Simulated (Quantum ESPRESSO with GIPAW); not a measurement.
# Zn2P2O7: from the crystal structure to its NMR spectrum

Wanted: NMR shieldings for each site of Zn2P2O7.

Calculated with Quantum ESPRESSO with GIPAW 8.0dev (patched build); DFT, PBEsol, plane-wave PAW (pslibrary 1.0.0 recipes), scalar-relativistic, GIPAW; a patched development version of the program.

### 1. Set-up

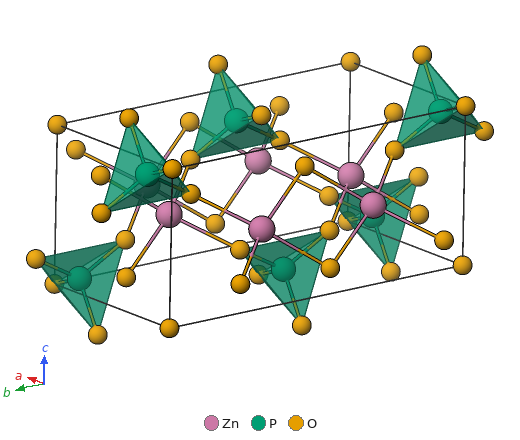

The starting structure, seen from a free direction (zinc pink, phosphorus teal, oxygen orange). This picture shows the conventional cell, with its axes. Bonds to atoms that aren't drawn are left out. Some periodic images of atoms are drawn too.

The cell is a computed entry of the Materials Project; it need not be the form that is stable at ambient conditions.

This structure had its atoms relaxed beforehand (DFT, PBEsol, plane-wave PAW (pslibrary 1.0.0 recipes), Quantum ESPRESSO with GIPAW), starting from the database entry, since shieldings follow bond lengths closely.

### 2. Self-consistent run

The shielding is a linear response of the occupied states, which this run provides. It is converged far beyond what an energy needs, since the response uses the wavefunctions themselves. No empty states are asked for: the response is solved without them. The mesh has a spacing of 0.36 Å⁻¹ at most. The PAW files were made with ld1.x from the pslibrary 1.0.0 recipes, with GIPAW reconstruction switched on.

Contents of scf.in:

```
&control
  calculation = 'scf'
  prefix = 'x'
  outdir = './tmp/'
  pseudo_dir = './'
/
&system
  ibrav = 0
  nat = 11
  ntyp = 3
  ecutwfc = 55
  ecutrho = 330
  nbnd = 38
/
&electrons
  conv_thr = 1.0d-10
  mixing_beta = 0.7
  electron_maxstep = 100
/
ATOMIC_SPECIES
  Zn 65.380 Zn.pbesol-dn-kjpaw_psl.1.0.0-gipaw.UPF
  P 30.974 P.pbesol-n-kjpaw_psl.1.0.0-gipaw.UPF
  O 15.999 O.pbesol-n-kjpaw_psl.1.0.0-gipaw.UPF
CELL_PARAMETERS angstrom
  3.32626500 -4.19431500 0.00000000
  3.32626500 4.19431500 0.00000000
  -1.16028900 0.00000000 4.40835100
ATOMIC_POSITIONS crystal
  Zn 0.68997552 0.31002448 0.50000000
  Zn 0.31002448 0.68997552 0.50000000
  P 0.21464658 0.21464658 0.90656864
  P 0.78535342 0.78535342 0.09343136
  O 0.61819893 0.61819893 0.78698717
  O 0.00000000 0.00000000 0.00000000
  O 0.38180107 0.38180107 0.21301283
  O 0.93202603 0.62680762 0.27854809
  O 0.37319238 0.06797397 0.72145191
  O 0.06797397 0.37319238 0.72145191
  O 0.62680762 0.93202603 0.27854809
K_POINTS automatic
  4 4 4 0 0 0
```

Launch:

```
$ mpirun -np 4 pw.x -nk 4 -in scf.in > scf.out
```

What it wrote:

```text
using ibrav=0 with symmetry is DISCOURAGED, use correct ibrav instead

     bravais-lattice index     =            0
     lattice parameter (alat)  =      10.1160  a.u.
     unit-cell volume          =     830.0813 (a.u.)^3
     number of atoms/cell      =           11
     number of atomic types    =            3
     number of electrons       =        76.00
     number of Kohn-Sham states=           38
     kinetic-energy cutoff     =      55.0000  Ry
     charge density cutoff     =     330.0000  Ry
     scf convergence threshold =      1.0E-10
     mixing beta               =       0.7000
     number of iterations used =            8  plain     mixing
     Exchange-correlation= SLA-PW-PSX-PSC
                           (   1   4  10   8   0   0   0)
[...]
Zn               12.00    65.38000     Zn( 1.00)
     P                 5.00    30.97400     P ( 1.00)
     O                 6.00    15.99900     O ( 1.00)

      4 Sym. Ops., with inversion, found
[...]
number of k points=    24
[...]
Dense  grid:    84053 G-vectors     FFT dimensions: (  60,  60,  50)

     Smooth grid:    45771 G-vectors     FFT dimensions: (  48,  48,  45)

     Check: negative core charge=   -0.000003

     Initial potential from superposition of free atoms

     starting charge      75.9927, renormalised to      76.0000
     Starting wfcs are   54 randomized atomic wfcs

     Self-consistent Calculation

     iteration #  1     ecut=    55.00 Ry     beta= 0.70
     Davidson diagonalization with overlap
     ethr =  1.00E-02,  avg # of iterations =  2.0

     total energy              =    -877.11989520 Ry
     estimated scf accuracy    <       2.88718903 Ry

     iteration #  2     ecut=    55.00 Ry     beta= 0.70
     Davidson diagonalization with overlap
     ethr =  3.80E-03,  avg # of iterations =  6.5

     total energy              =    -879.01475363 Ry
     estimated scf accuracy    <       1.76837862 Ry

     iteration #  3     ecut=    55.00 Ry     beta= 0.70
     Davidson diagonalization with overlap
     ethr =  2.33E-03,  avg # of iterations =  2.0

     total energy              =    -878.91871033 Ry
     estimated scf accuracy    <       0.42711339 Ry

[...]
total energy              =    -879.27628902 Ry
[...]
iteration # 29     ecut=    55.00 Ry     beta= 0.70
     Davidson diagonalization with overlap
     ethr =  4.10E-13,  avg # of iterations =  5.9

     total energy              =    -879.27628902 Ry
     estimated scf accuracy    <          3.3E-10 Ry

     iteration # 30     ecut=    55.00 Ry     beta= 0.70
     Davidson diagonalization with overlap
     ethr =  4.10E-13,  avg # of iterations =  4.3

     End of self-consistent calculation
     [one-electron energies left out]

!    total energy              =    -879.27628902 Ry
     total all-electron energy =     -9595.493505 Ry
     estimated scf accuracy    <          7.2E-11 Ry

     The total energy is the sum of the following terms:
     one-electron contribution =    -230.45550910 Ry
     hartree contribution      =     180.66529170 Ry
     xc contribution           =    -154.59073886 Ry
     ewald contribution        =    -343.00533891 Ry
     one-center paw contrib.   =    -331.88999385 Ry

     convergence has been achieved in  30 iterations
[...]
JOB DONE.
```

Run time: 2.4 min. Hardware: 4 MPI ranks of Arm Neoverse V2, shared host; peak memory 0.8 GiB; 9.8 min of CPU time.

It converged in 30 cycles to an estimated accuracy of 7e-11 Ry, on 24 irreducible k-points.

### 3. Magnetic response

A uniform field breaks periodicity, so gipaw.x applies it as a wave of small q and takes the limit. It solves for the first-order states, builds the induced current and gets the field at each nucleus by Biot–Savart; the PAW spheres add what the smooth waves miss near the nuclei. pawproj makes the reconstruction use the PAW data sets' own projectors.

Contents of nmr.in:

```
&inputgipaw
  job = 'nmr'
  prefix = 'x'
  tmp_dir = './tmp/'
  restart_mode = 'from_scratch'
  verbosity = 'low'
  q_gipaw = 0.01
  spline_ps = .true.
  conv_threshold = 1.0d-11
  use_nmr_macroscopic_shape = .false.
  pawproj(1) = .true.
  pawproj(2) = .true.
  pawproj(3) = .true.
/
```

Launch:

```
$ mpirun -np 4 gipaw.x -in nmr.in > nmr.out
```

What it wrote:

```text
[banner, memory and clock lines left out]
[a note of our patched build left out]

     Parallelizing q-star over 1 images

     IMPORTANT: XC functional enforced from input :
     Exchange-correlation= PBESOL
                           (   1   4  10   8   0   0   0)
     Any further DFT definition will be discarded
     Please, verify this is what you really want

     Check: negative core charge=   -0.000003
[...]
alpha_pv=     42.8687 eV

     spline_ps is .false., expect some extrapolation errors

     q-space interpolation up to    66.00 Rydberg

     GIPAW job: nmr
     NMR macroscopic correction: no
[...]
Computing the magnetic susceptibility     isolve=0    ethr=  0.1000E-10
     Starting from scratch
     k-point #    1 of    24      pool #  1    cpu time:       1.3
[...]
End of magnetic susceptibility calculation

     f-sum rule (1st term):
           -60.5253          0.0000         -0.0184
            -0.0000        -60.5351          0.0000
            -0.0185         -0.0000        -60.5127

     f-sum rule (2nd term):
            -1.3286          0.0000          0.0191
             0.0000         -1.3184         -0.0000
             0.0192          0.0000         -1.3432

     f-sum rule (should be   -61.8503):
           -61.8539          0.0000          0.0007
            -0.0000        -61.8535          0.0000
             0.0007         -0.0000        -61.8559

[... susceptibilities left out ...]
     Contributions to the NMR chemical shifts: -------------------------------

     Macroscopic shape contribution in ppm:                    0.00
             0.0000          0.0000          0.0000
             0.0000          0.0000          0.0000
             0.0000          0.0000          0.0000

     Core contribution in ppm:

     Atom  1  Zn  pos: (  0.512991 -0.297700  0.411752)  core sigma:        2274.59
     Atom  2  Zn  pos: (  0.512991  0.297700  0.411752)  core sigma:        2274.59
     Atom  3  P   pos: (  0.070250  0.000000  0.746563)  core sigma:         907.87
     Atom  4  P   pos: (  0.955731  0.000000  0.076941)  core sigma:         907.87
     Atom  5  O   pos: (  0.597676 -0.000000  0.648087)  core sigma:         270.50
     Atom  6  O   pos: (  0.000000  0.000000  0.000000)  core sigma:         270.50
     Atom  7  O   pos: (  0.428305  0.000000  0.175417)  core sigma:         270.50
     Atom  8  O   pos: (  0.908230 -0.239145  0.229386)  core sigma:         270.50
     Atom  9  O   pos: (  0.117752 -0.239145  0.594119)  core sigma:         270.50
     Atom 10  O   pos: (  0.117752  0.239145  0.594119)  core sigma:         270.50
     Atom 11  O   pos: (  0.908230  0.239145  0.229386)  core sigma:         270.50

     Bare contribution in ppm:

     Atom  1  Zn  pos: (  0.512991 -0.297700  0.411752)  bare sigma:          37.61
[...]
Atom  2  Zn  pos: (  0.512991  0.297700  0.411752)  bare sigma:          37.61
[...]
Atom  3  P   pos: (  0.070250  0.000000  0.746563)  bare sigma:         -42.14
[...]
Atom  4  P   pos: (  0.955731  0.000000  0.076941)  bare sigma:         -42.14
[...]
Atom  5  O   pos: (  0.597676 -0.000000  0.648087)  bare sigma:          35.97
[...]
Atom  6  O   pos: (  0.000000  0.000000  0.000000)  bare sigma:          35.00
[...]
Atom  7  O   pos: (  0.428305  0.000000  0.175417)  bare sigma:          35.97
[...]
Atom  8  O   pos: (  0.908230 -0.239145  0.229386)  bare sigma:          37.62
[...]
Atom  9  O   pos: (  0.117752 -0.239145  0.594119)  bare sigma:          37.62
[...]
Atom 10  O   pos: (  0.117752  0.239145  0.594119)  bare sigma:          37.62
[...]
Atom 11  O   pos: (  0.908230  0.239145  0.229386)  bare sigma:          37.62
[...]
Diamagnetic contribution in ppm:

     Atom  1  Zn  pos: (  0.512991 -0.297700  0.411752)  dia sigma:         215.43
[...]
Atom  2  Zn  pos: (  0.512991  0.297700  0.411752)  dia sigma:         215.43
[...]
Atom  3  P   pos: (  0.070250  0.000000  0.746563)  dia sigma:          -2.03
[...]
Atom  4  P   pos: (  0.955731  0.000000  0.076941)  dia sigma:          -2.03
[...]
Atom  5  O   pos: (  0.597676 -0.000000  0.648087)  dia sigma:          17.83
[...]
Atom  6  O   pos: (  0.000000  0.000000  0.000000)  dia sigma:          18.80
[...]
Atom  7  O   pos: (  0.428305  0.000000  0.175417)  dia sigma:          17.83
[...]
Atom  8  O   pos: (  0.908230 -0.239145  0.229386)  dia sigma:          17.71
[...]
Atom  9  O   pos: (  0.117752 -0.239145  0.594119)  dia sigma:          17.71
[...]
Atom 10  O   pos: (  0.117752  0.239145  0.594119)  dia sigma:          17.71
[...]
Atom 11  O   pos: (  0.908230  0.239145  0.229386)  dia sigma:          17.71
[...]
Paramagnetic contribution in ppm:

     Atom  1  Zn  pos: (  0.512991 -0.297700  0.411752)  para sigma:         960.16
[...]
Atom  2  Zn  pos: (  0.512991  0.297700  0.411752)  para sigma:         960.16
[...]
Atom  3  P   pos: (  0.070250  0.000000  0.746563)  para sigma:        -593.02
[...]
Atom  4  P   pos: (  0.955731  0.000000  0.076941)  para sigma:        -593.02
[...]
Atom  5  O   pos: (  0.597676 -0.000000  0.648087)  para sigma:          24.90
[...]
Atom  6  O   pos: (  0.000000  0.000000  0.000000)  para sigma:          20.58
[...]
Atom  7  O   pos: (  0.428305  0.000000  0.175417)  para sigma:          24.90
[...]
Atom  8  O   pos: (  0.908230 -0.239145  0.229386)  para sigma:          29.34
[...]
Atom  9  O   pos: (  0.117752 -0.239145  0.594119)  para sigma:          29.34
[...]
Atom 10  O   pos: (  0.117752  0.239145  0.594119)  para sigma:          29.34
[...]
Atom 11  O   pos: (  0.908230  0.239145  0.229386)  para sigma:          29.34
[...]
Paramagnetic US occ-occ contribution in ppm:

     Atom  1  Zn  pos: (  0.512991 -0.297700  0.411752)  para_oo sigma:          -2.49
[...]
Atom  2  Zn  pos: (  0.512991  0.297700  0.411752)  para_oo sigma:          -2.49
[...]
Atom  3  P   pos: (  0.070250  0.000000  0.746563)  para_oo sigma:          -4.75
[...]
Atom  4  P   pos: (  0.955731  0.000000  0.076941)  para_oo sigma:          -4.75
[...]
Atom  5  O   pos: (  0.597676 -0.000000  0.648087)  para_oo sigma:          -3.74
[...]
Atom  6  O   pos: (  0.000000  0.000000  0.000000)  para_oo sigma:          -3.72
[...]
Atom  7  O   pos: (  0.428305  0.000000  0.175417)  para_oo sigma:          -3.74
[...]
Atom  8  O   pos: (  0.908230 -0.239145  0.229386)  para_oo sigma:          -3.79
[...]
Atom  9  O   pos: (  0.117752 -0.239145  0.594119)  para_oo sigma:          -3.79
[...]
Atom 10  O   pos: (  0.117752  0.239145  0.594119)  para_oo sigma:          -3.79
[...]
Atom 11  O   pos: (  0.908230  0.239145  0.229386)  para_oo sigma:          -3.79
[...]
Paramagnetic US L_R Q_R contribution in ppm:

     Atom  1  Zn  pos: (  0.512991 -0.297700  0.411752)  para_lq sigma:       -1721.22
[...]
Atom  2  Zn  pos: (  0.512991  0.297700  0.411752)  para_lq sigma:       -1721.22
[...]
Atom  3  P   pos: (  0.070250  0.000000  0.746563)  para_lq sigma:          26.45
[...]
Atom  4  P   pos: (  0.955731  0.000000  0.076941)  para_lq sigma:          26.45
[...]
Atom  5  O   pos: (  0.597676 -0.000000  0.648087)  para_lq sigma:        -209.50
[...]
Atom  6  O   pos: (  0.000000  0.000000  0.000000)  para_lq sigma:        -205.91
[...]
Atom  7  O   pos: (  0.428305  0.000000  0.175417)  para_lq sigma:        -209.50
[...]
Atom  8  O   pos: (  0.908230 -0.239145  0.229386)  para_lq sigma:        -210.57
[...]
Atom  9  O   pos: (  0.117752 -0.239145  0.594119)  para_lq sigma:        -210.57
[...]
Atom 10  O   pos: (  0.117752  0.239145  0.594119)  para_lq sigma:        -210.57
[...]
Atom 11  O   pos: (  0.908230  0.239145  0.229386)  para_lq sigma:        -210.57
[...]
Total NMR chemical shifts in ppm: ---------------------------------------
     (adopting the Simpson convention for anisotropy and asymmetry)-----------

     Atom  1  Zn  pos: (  0.512991 -0.297700  0.411752)  Total sigma:        1764.07
          1730.0886         -0.0000         81.8335
            -0.0000       1822.9004         -0.0000
            88.5852         -0.0000       1739.2209

     Zn      1    anisotropy:   -172.12    eta:    0.0254
[...]
Atom  2  Zn  pos: (  0.512991  0.297700  0.411752)  Total sigma:        1764.07
[... its tensor is left out ...]
     Atom  3  P   pos: (  0.070250  0.000000  0.746563)  Total sigma:         292.37
           212.5181          0.0000         25.8002
             0.0000        342.3725          0.0000
            18.5522          0.0000        322.2122

     P       3    anisotropy:   -126.24    eta:    0.1883
[...]
Atom  4  P   pos: (  0.955731  0.000000  0.076941)  Total sigma:         292.37
[... its tensor is left out ...]
     Atom  5  O   pos: (  0.597676 -0.000000  0.648087)  Total sigma:         135.96
           140.6002          0.0000         29.9789
             0.0000        101.6772          0.0000
            21.0675          0.0000        165.6022

     O       5    anisotropy:     68.34    eta:    0.5049
[...]
Atom  6  O   pos: (  0.000000  0.000000  0.000000)  Total sigma:         135.25
           203.8958         -0.0000        -29.5179
            -0.0000         98.8939          0.0000
           -25.0289          0.0000        102.9586

     O       6    anisotropy:    113.32    eta:    0.0375
[...]
Atom  7  O   pos: (  0.428305  0.000000  0.175417)  Total sigma:         135.96
[... its tensor is left out ...]
     Atom  8  O   pos: (  0.908230 -0.239145  0.229386)  Total sigma:         140.81
           125.7063         16.2805        -10.7186
             8.4860        173.0779        -46.5489
            -9.0793        -39.2735        123.6499

     O       8    anisotropy:     90.50    eta:    0.3988
[...]
Atom  9  O   pos: (  0.117752 -0.239145  0.594119)  Total sigma:         140.81
[... its tensor is left out ...]
     Atom 10  O   pos: (  0.117752  0.239145  0.594119)  Total sigma:         140.81
[... its tensor is left out ...]
     Atom 11  O   pos: (  0.908230  0.239145  0.229386)  Total sigma:         140.81
[... its tensor is left out ...]
```

The job ended after 18 min (4 MPI ranks; peak memory 0.46 GiB).

The f-sum rule is met to 0.0056 of 61.9 (0.009 %). Converged shieldings require that this miss be small, but a small miss does not prove them.

From the symmetric part of each tensor, with principal values σ11 ≤ σ22 ≤ σ33: σ_iso is their mean, the span is σ33 − σ11 and the skew 3(σ_iso − σ22)/span. (gipaw.x prints an anisotropy in another convention.)

| site | atom no. | atoms in cell | σ_iso (ppm) | span (ppm) | skew |
| --- | --- | --- | --- | --- | --- |
| Zn | 1 | 2 | 1764 | 174 | -0.97 |
| P | 3 | 2 | 292.4 | 134.2 | -0.76 |
| O(1) | 5 | 2 | 136.0 | 79.8 | 0.42 |
| O(2) | 6 | 1 | 135.2 | 114.7 | 0.95 |
| O(3) | 8 | 4 | 140.8 | 102.5 | 0.53 |

The macroscopic shape term is switched off. For a spherical sample the valence susceptibility of this run would add about 9 ppm to every site, a rough estimate, since the susceptibility converges slowly and lacks part of the PAW terms. Differences within the crystal don't depend on it, but shieldings of different compounds can't be compared to better than a few ppm without it.

In this run the largest span is that of Zn (site symmetry 2), with principal values 1649, 1820 and 1823 ppm. On O(1) the most shielded direction lies along its short bond to P. On O(3) the most shielded direction lies 3° off its short bond to P: a field along the bond can't mix the bonding orbital with those across it, so the paramagnetic term is smallest there.

How the isotropic values are made up (ppm). The core part is that of the free atom's core; bare is the current of the smooth valence states; the last two are what the PAW spheres add to the diamagnetic and the paramagnetic current:

| site | core | bare | reconstruction, dia | reconstruction, para |
| --- | --- | --- | --- | --- |
| Zn | 2274.6 | 37.6 | 215.4 | -763.6 |
| P | 907.9 | -42.1 | -2.0 | -571.3 |
| O(1) | 270.5 | 36.0 | 17.8 | -188.3 |
| O(2) | 270.5 | 35.0 | 18.8 | -189.1 |
| O(3) | 270.5 | 37.6 | 17.7 | -185.0 |

17O and 67Zn also have a quadrupolar coupling here. It is not given: on PAW files the efg job of this gipaw.x leaves out the augmentation charge of neighbouring atoms and can miss by tens of per cent.

### 4. NMR parameters by site

Spectra are read against a reference compound, and shifts rise as shieldings fall. A slope other than one corrects for the functional's tendency to overstate or understate differences of shielding.

Shifts follow from reference lines fitted to measured solids with this functional and these files. 31P: δ = (270.1 − σ) / 1.143, zero at H3PO4 85%, fitted to 5 measured values, from AlPO4, BPO4, CsH2PO4, Li3PO4 and NH4H2PO4, with a scatter of 0.84 ppm r.m.s., on σ without the shape term. Kinds of site that fitted badly were split off after the misses were seen, so the scatter is that of the points kept.

Covalently bonded atoms count as neighbours within 1.18 times the sum of their radii. Otherwise a cation's neighbours lie within 1.2 times its shortest bond (1.3 for large cations, each anion's radius taken off where they differ), and an anion's are the cations that count it.

| site | atom no. | atoms in cell | surroundings | bonds (Å) | δ_iso (ppm) |
| --- | --- | --- | --- | --- | --- |
| Zn | 1 | 2 | ZnO6 | 2.04 to 2.35 | - |
| P | 3 | 2 | PO4, Q1 | 1.54 to 1.59 | -19.5 |
| O(1) | 5 | 2 | non-bridging on P; 3 neighbours | 1.55 to 2.08 | - |
| O(2) | 6 | 1 | bridging P-O-P, 180° | 1.591 | - |
| O(3) | 8 | 4 | non-bridging on P; 3 neighbours | 1.54 to 2.35 | - |

By surroundings the O shieldings are bridging P-O-P: 135.2; non-bridging on P: 136.0 to 140.8 ppm.

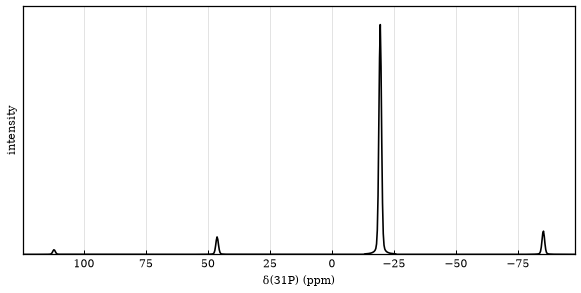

Simulated spectrum: 31P MAS at 8 kHz, 7.05 T (121.6 MHz), lines broadened by 1.2 ppm; rigid lattice, with dipolar and J couplings left out. Lines over 1.5 % of the strongest (ppm: area): 112.1: 0.02, 46.3: 0.08, -19.5: 1.00, -85.3: 0.10. Spinning sidebands lie 65.8 ppm apart.

### 5. Other settings and structures

Each row names what was changed: non-relativistic files show the scalar-relativistic share.

Changes of σ_iso (ppm) against the run above (PBEsol, cutoffs 55 and 330 Ry, mesh 4×4×4, 80 min). Times are CPU times of pw.x and gipaw.x together, on 4 MPI ranks of Arm Neoverse V2, shared host; on a shared host they are rough.

| run | CPU time | f-sum miss | Zn | P | O(1) | O(2) | O(3) |
| --- | --- | --- | --- | --- | --- | --- | --- |
| non-relativistic files | 79 min | 0.0052 | -4.1 | +2.0 | +4.3 | +1.3 | +4.0 |

### 6. What came out

| Property | Result |
| --- | --- |
| 31P shift | -19.5 ppm |
| 17O shielding without shape term | 135.2, 136.0, 140.8 ppm |
| 67Zn shielding without shape term | 1764 ppm |

In words: 31P has one site (PO4, Q1), with isotropic shift -19.5 ppm. A finer mesh and a higher cutoff were not carried through on these files. This build of gipaw.x prints that it is not audited and that its numbers are no references by themselves. It also reports spline_ps as false although the input sets it; why was not traced.

[Banner, clock, file and message-heading lines were taken out of the pw.x and gipaw.x logs.]

[Logs are printed without paths, hosts, clocks, repeated set-up lines and the standing remarks that a program may print on its own settings, such as how far it seeks lower states.]

[Hosts, paths, dates, database ids (printed as entryN), source tags and the programs' standing remarks are cut or masked in the printed files.]

[Where no reference line passes its bar on scatter, no shift is given, so a measured shift of this compound may stand uncompared.]
